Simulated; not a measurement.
# Vibrations at H_i in K2TiF6 (P-3m1)

Aim: the vibrational modes that H_i brings to K2TiF6 (P-3m1) at charge +1. Model: a cell of 54 host atoms with 1 H put in, relaxed beforehand.

Main program and level: unnamed code; plane-wave PAW DFT, r2SCAN; finite-displacement force constants among the atoms nearest to a defect, the others at rest; PAW set soft_1.

## 1. The structure

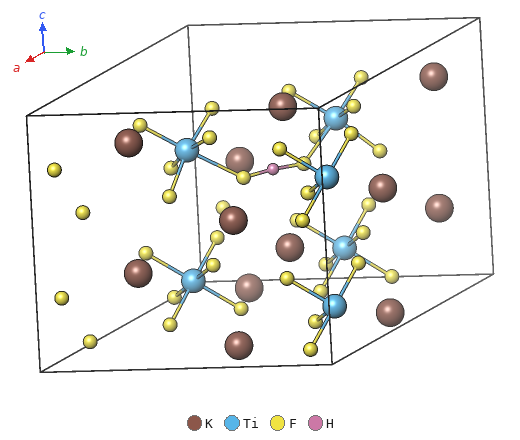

The cell as given, slightly off an axis (potassium brown, titanium blue, fluorine yellow, hydrogen pink). Some periodic images of atoms are drawn too.

The cell holds 55 atoms: 12 K, 6 Ti, 36 F and 1 H. Cell: a = 9.876 Å, b = 9.876 Å, c = 9.207 Å, α = 90.0°, β = 90.0°, γ = 120.0°. It derives from K2TiF6 (space group P-3m1). Nearest the centre at fractional (0.667, 0.576, 0.326): F15 at 0.81 Å, H55 at 1.07 Å, F11 at 2.05 Å, K6 at 2.10 Å, F18 at 2.35 Å, F23 at 2.88 Å, F21 at 2.89 Å, Ti36 at 2.91 Å. The cell carries charge +1.

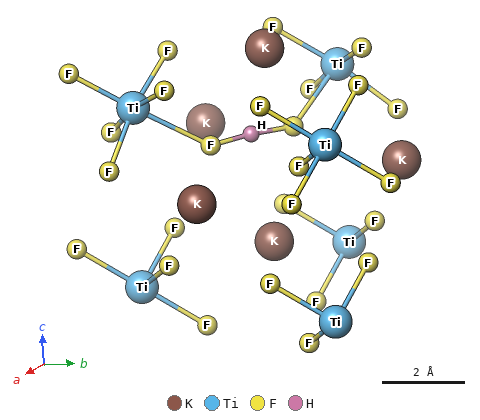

The atoms within 5 Å of the centre.

The cell's shortest repeat is 9.2 Å.

## 2. Vibrational modes, charge +1

Forces under small displacements give the force constants. A mode that lives on the defect needs only the atoms around it, at up to six displacements each.

The 7 atoms nearest to the defect's light atom are displaced in turn, the others stay at rest.

phon.qp1/input.yaml reads:

```yaml
crystal:
  lattice:
    - [8.55307385, 4.93811949, 0.0]
    - [-8.55307385, 4.93811949, 0.0]
    - [0.0, 0.0, 9.20712616]
  atoms:
    - { symbol: K, position: [0.00421595739, 0.67244108196, 0.34240653643] }
    - { symbol: K, position: [0.3132878323, 0.31233905942, 0.3407871115] }
    - { symbol: K, position: [0.67333676782, 0.00119940915, 0.34185191038] }
    - { symbol: K, position: [0.00122223231, 0.33542477178, 0.14495428379] }
    - { symbol: K, position: [0.33678586664, -9.189373e-05, 0.14496002186] }
    - { symbol: K, position: [0.67422924716, 0.67304518983, 0.12027892672] }
    - { symbol: Ti, position: [0.0048797081, 0.00341430505, -0.00161141056] }
    - { symbol: Ti, position: [0.33493872487, 0.66709017477, -0.00082592286] }
    - { symbol: Ti, position: [0.66852567569, 0.3337007518, -0.00128968672] }
    - { symbol: F, position: [0.15548918621, -0.00521000781, 0.38582674561] }
    - { symbol: F, position: [0.50995773751, 0.64292381388, 0.39053356909] }
    - { symbol: F, position: [0.81633619806, 0.35121292433, 0.37889744351] }
    - { symbol: F, position: [-0.00409696898, 0.15405522101, 0.38582695101] }
    - { symbol: F, position: [0.35220177677, 0.81547853106, 0.3791353313] }
    - { symbol: F, position: [0.64446286913, 0.51029209829, 0.38787329502] }
    - { symbol: F, position: [0.18708678475, 0.50633482233, 0.38608144365] }
    - { symbol: F, position: [0.50801024914, 0.18610920989, 0.38616370095] }
    - { symbol: F, position: [0.84031133999, 0.83891143355, 0.38691052317] }
    - { symbol: F, position: [0.16205301424, 0.16066829432, 0.11063524515] }
    - { symbol: F, position: [0.49512420357, 0.82465947454, 0.11081766071] }
    - { symbol: F, position: [0.82596492742, 0.49371337697, 0.110487845] }
    - { symbol: F, position: [0.17852460254, 0.66885286408, 0.11231795362] }
    - { symbol: F, position: [0.51149467153, 0.33386593583, 0.11188926964] }
    - { symbol: F, position: [0.84653045318, 0.00271791127, 0.11108244242] }
    - { symbol: F, position: [0.00423832094, 0.84517613859, 0.11111914028] }
    - { symbol: F, position: [0.33557692483, 0.51023886276, 0.1122902643] }
    - { symbol: F, position: [0.67027628827, 0.17713053728, 0.11169072584] }
    - { symbol: K, position: [0.00286650672, 0.66766103582, 0.85427293242] }
    - { symbol: K, position: [0.33477872852, 0.33335579086, 0.85326100989] }
    - { symbol: K, position: [0.66907775008, 0.00129793752, 0.85478996601] }
    - { symbol: K, position: [0.00349977389, 0.32813019834, 0.65476539122] }
    - { symbol: K, position: [0.32843419978, -1.4711e-06, 0.65454810042] }
    - { symbol: K, position: [0.67673249379, 0.67606242294, 0.67043722863] }
    - { symbol: Ti, position: [-0.00191008544, -0.00324251629, 0.49983071735] }
    - { symbol: Ti, position: [0.33492336952, 0.66128681802, 0.50532665049] }
    - { symbol: Ti, position: [0.66273770493, 0.33219997132, 0.50627883871] }
    - { symbol: F, position: [0.16130152101, 0.00207083899, 0.88489231335] }
    - { symbol: F, position: [0.49286869142, 0.66689243891, 0.88548815227] }
    - { symbol: F, position: [0.82598074286, 0.33546381715, 0.88295345593] }
    - { symbol: F, position: [0.0034177945, 0.1598338878, 0.88493576411] }
    - { symbol: F, position: [0.33645956845, 0.82456703723, 0.88366977612] }
    - { symbol: F, position: [0.66811915383, 0.49160972787, 0.8851395298] }
    - { symbol: F, position: [0.17759128133, 0.51055094046, 0.8848823506] }
    - { symbol: F, position: [0.5122286527, 0.17660767158, 0.88390512171] }
    - { symbol: F, position: [0.84569373561, 0.84422741035, 0.88672611281] }
    - { symbol: F, position: [0.15835895038, 0.15690338829, 0.60913346517] }
    - { symbol: F, position: [0.50180640861, 0.81898545301, 0.60617272681] }
    - { symbol: F, position: [0.81952777401, 0.50119922748, 0.60515222874] }
    - { symbol: F, position: [0.18236078551, 0.66842295161, 0.60963665019] }
    - { symbol: F, position: [0.50869958369, 0.33818974775, 0.6147062698] }
    - { symbol: F, position: [0.84324566018, -0.00020174897, 0.61446379334] }
    - { symbol: F, position: [0.00100426603, 0.84184905227, 0.61446857157] }
    - { symbol: F, position: [0.33797462149, 0.50704399941, 0.61636966433] }
    - { symbol: F, position: [0.67018950725, 0.18062377041, 0.61046774123] }
    - { symbol: H, position: [0.58044537266, 0.576331654, 0.39584664215] }
  host:
    repeats: [1, 1, 2]
    atoms:
      - { symbol: K, position: [0.0, 0.66666667, 0.70030452] }
      - { symbol: K, position: [0.33333333, 0.33333333, 0.70030452] }
      # ... 25 more atoms of the perfect host
total_charge: 1
basis:
  ecutwfc: 500
  xc_grid: 2
hamiltonian:
  xc: r2scan
  pseudopotentials: { kind: paw, paw: { folder: soft_1 } }
kpoints:
  mp_grid: { grid: [1, 1, 1] }
scf:
  occupations: { method: fermi_dirac, width: 0.01 }
  max_iter: 60
output: {}
checkpoint:
  read: "../qp1.relax_smeared.run"
  write: "../phon.qp1.run"
  compress: false
  write_wavefunctions: false
  write_every: 100000
phonons:
  supercell: [1, 1, 1]
  displaced_sites: [1, 5, 10, 14, 17, 32, 54]
```

Command:

```sh
$ dft run input.yaml --threads 4 --pin off --max-ram 7536MiB --backend cpu --events-out ev --progress --plain --runs-dir out
```

Numbers of over 12 decimals in the logs are rounded to 6 here.

What it wrote:

```text
[... repeated set-up lines and file paths are left out, and long positions are rounded to six places ...]
Warning: basis.xc_grid 2: finite-displacement phonons take 5 at the least, and a number is run as typed, so the frequencies can be off [figures from the program's tests cut]
Engine: dft, aarch64-unknown-linux-gnu
Pseudopotentials: kind: paw
Pseudopotential: K, paw, valence charge 9, recommended cutoff 500 eV (meta_gga), soft_1/K.paw
Pseudopotential: Ti, paw, valence charge 12, recommended cutoff 500 eV (meta_gga), soft_1/Ti.paw
Pseudopotential: F, paw, valence charge 7, recommended cutoff 500 eV (meta_gga), soft_1/F.paw
Pseudopotential: H, paw, valence charge 1, recommended cutoff 500 eV (meta_gga), soft_1/H.paw
Functional definition: r2SCAN
  parameter k0 = 0.174
  parameter k1 = 0.065
  parameter a1 = 4.9479
  exchange = r2scan_x(k0 = k0, k1 = k1, a1 = a1)
  correlation = r2scan_c
Crystal: 55 atoms, lattice volume = 777.746 Å³
Basis set: ecut = 500 eV, 19761 PW (Γ), exchange–correlation on 150×150×144 points (8 copies of the dense FFT grid, shifted against one another)
Bands: 271, of which v1, the nominal top of the filled ones, is band 216 counted from 1 (215 counted from 0)
Symmetry: 1 space group operations
k-points: 1
Non-local potential: K, projectors of the file, l = 0: 3, l = 1: 2, l = 2: 2
Non-local potential: Ti, projectors of the file, l = 0: 3, l = 1: 2, l = 2: 3, l = 3: 1
Non-local potential: F, projectors of the file, l = 0: 2, l = 1: 2, l = 2: 1
Non-local potential: H, projectors of the file, l = 0: 2, l = 1: 1
PAW form: soft (Blöchl's): semilocal exchange-correlation on the pseudo side does not see the compensation charge
PAW frozen core: K, regenerated for the run's functional (the file was generated under x = pbe(κ = 0.804, μ = 0.219515), c = pbe(β = 0.066725))
PAW frozen core: Ti, regenerated for the run's functional (the file was generated under x = pbe(κ = 0.804, μ = 0.219515), c = pbe(β = 0.066725))
PAW frozen core: F, regenerated for the run's functional (the file was generated under x = pbe(κ = 0.804, μ = 0.219515), c = pbe(β = 0.066725))
PAW one-centre angular grid: K, 302 points (default); XC on 160 Gauss nodes
PAW one-centre angular grid: Ti, 590 points (default); XC on 160 Gauss nodes
PAW one-centre angular grid: F, 302 points (default); XC on 160 Gauss nodes
PAW one-centre angular grid: H, 302 points (default); XC on 160 Gauss nodes
Initial density: read from a saved state, or passed on in memory by an earlier SCF of this step, an earlier step, the calling program or the single point that the run made first
Initial wavefunctions: those read from a saved state, or passed on in memory by an earlier step or the calling program
Functional: x = r2scan, c = r2scan; τ floored in thin density (d = 2e-4 eV/Å³)
iter 1 solved again at ethr=1.76e-12 eV; its pass at ethr=3.10e-3 eV (dr2=7.61e-9 eV) is discarded
SCF iter   1: F=—  HF=-62794.319449 eV  |F-HF|=—  |Δ(HF+E_count)|=         —  Δρ=9.34e-7  dr2=7.51e-9  dr2_τ=1.30e-9  ethr=1.76e-12  ⟨swp⟩=3.0  Hψ=980  notcnv=0
preconditioner: auto → Resta (q_TF=auto, 2.474 Å⁻¹)  ε∞=3.3  [insulator: Δε(μ)=5.124 eV  Ē_g=17.023 eV  σ=0.010 eV  W_gap=1.00  n_scr=198 (ndim 8)  ℏωp=26.1 eV  f_vac=0.087  D(μ)=0.00/eV (n_scr^D=0)  ε∞_Penn≈3.3]
SCF iter   2: F=—  HF=-62794.319449 eV  |F-HF|=—  |Δ(HF+E_count)|=  1.60e-10  Δρ=4.92e-7  dr2=2.37e-9  dr2_τ=3.61e-10  ethr=1.74e-12  ⟨swp⟩=2.0  Hψ=467  notcnv=0
SCF iter   3: F=—  HF=-62794.319449 eV  |F-HF|=—  |Δ(HF+E_count)|=  5.82e-10  Δρ=2.78e-7  dr2=9.71e-10  dr2_τ=4.98e-11  ethr=1.00e-12  ⟨swp⟩=2.0  Hψ=272  notcnv=0
SCF iter   4: F=—  HF=-62794.319449 eV  |F-HF|=—  |Δ(HF+E_count)|=  2.98e-10  Δρ=1.19e-7  dr2=7.18e-11  dr2_τ=6.52e-11  ethr=1.00e-12  ⟨swp⟩=2.0  Hψ=272  notcnv=0
[...]
SCF 8 converged in 4 iterations: F = -62794.319441 eV  dr2 = 4.17e-12
[...]
SCF 9 converged in 9 iterations: F = -62794.319389 eV  dr2 = 5.57e-12
[...]
SCF 10 converged in 5 iterations: F = -62794.319414 eV  dr2 = 3.37e-12
[...]
SCF 11 converged in 9 iterations: F = -62794.319436 eV  dr2 = 1.16e-12
[...]
SCF 12 converged in 4 iterations: F = -62794.319437 eV  dr2 = 6.10e-12
[...]
SCF 13 converged in 9 iterations: F = -62794.319428 eV  dr2 = 1.62e-12
[...]
SCF 14 converged in 5 iterations: F = -62794.319439 eV  dr2 = 3.67e-12
[...]
SCF 40 converged in 4 iterations: F = -62794.319440 eV  dr2 = 3.38e-12
[...]
SCF 41 converged in 9 iterations: F = -62794.319410 eV  dr2 = 3.50e-12
[...]
SCF 42 converged in 5 iterations: F = -62794.319414 eV  dr2 = 2.59e-12
[...]
SCF 43 converged in 9 iterations: F = -62794.319425 eV  dr2 = 2.28e-12
[...]
SCF 44 converged in 5 iterations: F = -62794.319428 eV  dr2 = 4.49e-12
SCF converged after 2 iterations
Free energy (F): -62794.319449 eV
Harris-Foulkes:  -62794.319449 eV  (|F-HF|=2.91e-11)
Internal energy: -62794.319449 eV  (E = F + TS)
E sigma→0 (E₀):  -62794.319449 eV
Fermi energy:    3.786543 eV
--- Per-component energies (eV) ---
  E_band       = -4428.691611
  E_kinetic    = 11897.120873
  E_local      = -36813.090197  (includes V_loc(G=0)·N_el)
  E_nonlocal   = 3594.243110
  E_hartree    = 13881.684133
  E_xc         = -5053.769046
  E_vxc        = -7277.472505  (∫ρ·V_xc dr)
  E_paw        = -23204.144143  (= ΣΔE_a)
  E_vpaw       = -4092.365605  (= ΣTr[D̂ρ^β])
  E_aug_tail   = 0.009991  (compensation charges beyond the density's cutoff)
  E_vtau       = 499.494484  (kinetic-family band-sum trace: ∫τ·v_τ [+ j·A + Jᵃ·Aᵃ] dr)
  E_ewald      = -27091.369108
  E_core_change = -5.005063  (= ΣΔE_core)
  E_smearing   = -0.000000  (= −TS)
  E_closure    = -0.000000  (closes the sum)
  E_deformation_potential = 13.363443  (in the stress; not in F)
  Σ components = -62794.319449   (vs F -62794.319449, Δ=0.00e0)
--- Forces (eV/Å), atoms counted from 1 ---
  atom   1  K      0.00059063    -0.00053472    -0.00129543
  atom   2  K     -0.00088070     0.00417559     0.00047831
  [... 3 atoms left out ...]
  atom   6  K     -0.00007575    -0.00084348     0.00118615
  [... 4 atoms left out ...]
  atom  11  F     -0.00482890    -0.00030280    -0.00209483
  [... 3 atoms left out ...]
  atom  15  F      0.00698190     0.00017456    -0.00329986
  [... 2 atoms left out ...]
  atom  18  F     -0.00007336    -0.00075537    -0.00050889
  [... 2 atoms left out ...]
  atom  21  F     -0.00091057    -0.00075745     0.00119746
  [... 1 atom left out ...]
  atom  23  F     -0.00033450     0.00100740     0.00145262
  [... 12 atoms left out ...]
  atom  36  Ti     0.00364199     0.00358991    -0.00346673
  [... 18 atoms left out ...]
  atom  55  H     -0.00022751    -0.00171701     0.00396882
  max |Σ_I F_I| component: 7.87e-4 eV/Å
--- Band table (eV) ---
  k-point 0: bands = ["-56.4800", "-56.4360", "-56.0092", "-56.0078", [... 263 left out ...] "13.6791", "13.6950", "13.7233", "13.9475"]
--- Phonons: 42 displaced members + reference (amplitude 0.0025 Å, Σ member SCF iterations 279) ---
  symmetry images taken by strict's conditions (phonons.symmetry_images: auto; settled by no image being taken that strict refuses)
  force constants formed among 7 of 55 sites (K 1, K 5, F 10, F 14, F 17, K 32, H 54); the other 48 at rest. The modes move the named sites alone.
  the frequencies, the zero-point energy and the sums are of the block with the acoustic sum rule laid on its rows. Row sums over every site: 5.2e-2 eV/Å² at the most
  transpose residual: 2.4e-4 eV/Å²
  largest component of a force at the reference: 7.0e-3 eV/Å on a named site, 6.3e-3 eV/Å on a site at rest
  frequencies among the named sites at Γ of the cell (cm⁻¹): 114.64 119.61 127.29 130.28 133.52 135.62 137.54 148.86 165.37 166.37 173.95 183.18 208.76 213.73 241.40 256.69 485.20 640.96 1176.96 1266.15 1360.64
  unstable modes among the named sites: 0
  frequencies as built, with no sum rule (cm⁻¹): 114.21 119.51 127.19 128.95 133.37 135.78 137.15 148.61 165.23 166.18 173.92 183.04 208.74 213.59 241.45 256.50 485.14 640.92 1177.07 1266.13 1360.59
  zero-point energy: 0.470316 eV/cell   skipped modes (ω ≤ 0): 0
  not written: the harmonic force-constant file, the file of eigenvectors (these modes' are written with the force constants), the density of states and the dispersion, which are of every site
```

The job ended after 6.9 min (4 threads of Arm Neoverse V1, shared host; peak memory 1.4 GiB; 27 min of CPU time).

Frequencies (cm⁻¹): 115, 120, 127, 130, 134, 136, 138, 149, 165, 166, 174, 183, 209, 214, 241, 257, 485, 641, 1177, 1266, 1361.

The highest modes, neighbours within 0.3 cm⁻¹ together, with the atoms that hold the largest share of the mass-weighted motion:

```
mode (cm⁻¹)  modes  mostly on  share
       1361      1        H55   0.96
       1266      1        H55   0.98
       1177      1        H55   0.98
        641      1  2 F atoms   0.98
        485      1        F18   0.99
        257      1        F11   0.85
        241      1        F15   0.84
        214      1        F18   0.86
        209      1  3 F atoms   0.94
        183      1  3 F atoms   0.85
        174      1  3 F atoms   0.97
        166      1  2 F atoms   0.80
```

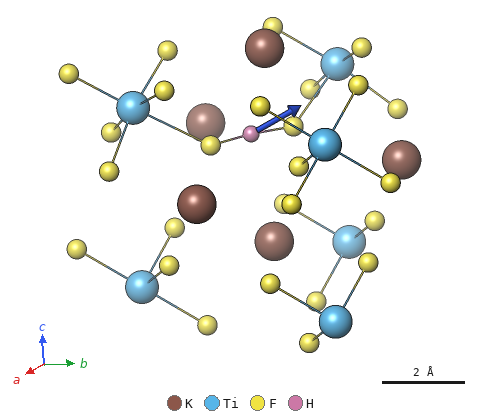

Displacements in the mode at 1361 cm⁻¹; arrows are exaggerated.

The same force constants with one atom's mass changed (harmonic; one of equivalent atoms and modes; a selection: the three modes with most weight on each atom were tried, and rows pass where the shift fits the atom's share). 0.113 u is the muon, whose zero-point motion makes the harmonic value poor.

```
atom  mass (u)  new mass (u)  mode (cm⁻¹)  with the new mass (cm⁻¹)  old over new
 H55     1.008         0.113         1361                      3997         0.340
 H55     1.008         0.113         1266                      3740         0.339
 H55     1.008         0.113         1177                      3472         0.339
 H55     1.008         2.014         1361                       983         1.384
 H55     1.008         2.014         1266                       906         1.398
 H55     1.008         2.014         1177                       843         1.396
 H55     1.008         3.016         1361                       828         1.643
 H55     1.008         3.016         1266                       749         1.690
 H55     1.008         3.016         1177                       698         1.686
```

## 3. Outcome

```json
{"atoms displaced": "7", "highest modes": "1361, 1266, 1177, 641 cm⁻¹", "highest mode lies on": "H55, share 0.96"}
```

**Reading.** The highest mode among the displaced atoms lies at 1361 cm⁻¹, with a share of 0.96 on H55. More than 3 % above the host's highest zone-centre mode (662 cm⁻¹, from a linear-response run of the host's unit cell, which may be at another functional or a lower cutoff, so it is good to some per cent) lie 1361 cm⁻¹ (H55), 1266 cm⁻¹ (H55), 1177 cm⁻¹ (H55). A mode above the host's spectrum can't spread into the crystal, and holding atoms can only lower the highest mode, so that one is local unless the host has higher modes off the zone centre. In the relaxed cell the nearest neighbours of H55 are F15 at 1.11 Å, F11 at 1.17 Å and F18 at 2.58 Å. Deuterium moves the 1361 cm⁻¹ mode to 983 cm⁻¹, a ratio of 1.384 against √2 = 1.414 for a hydrogen on a fixed wall. Limits: harmonic modes at zero temperature, the far atoms held, one cell of 55 atoms sampled at the zone centre, and r2SCAN's own bond lengths, which move frequencies by a few per cent. The run warns that the grid of the exchange–correlation energy is coarse for finite displacements.

[Logs are printed without paths, hosts, clocks, repeated set-up lines and the standing remarks that a program may print on its own settings, such as how far it seeks lower states.]

[Hosts, paths, dates, database ids (printed as entryN), source tags and the programs' standing remarks are cut or masked in the printed files.]

[For some hosts the program warned that the k-mesh of the response run may be too coarse for force constants and the static dielectric constant; such warnings are not shown here.]
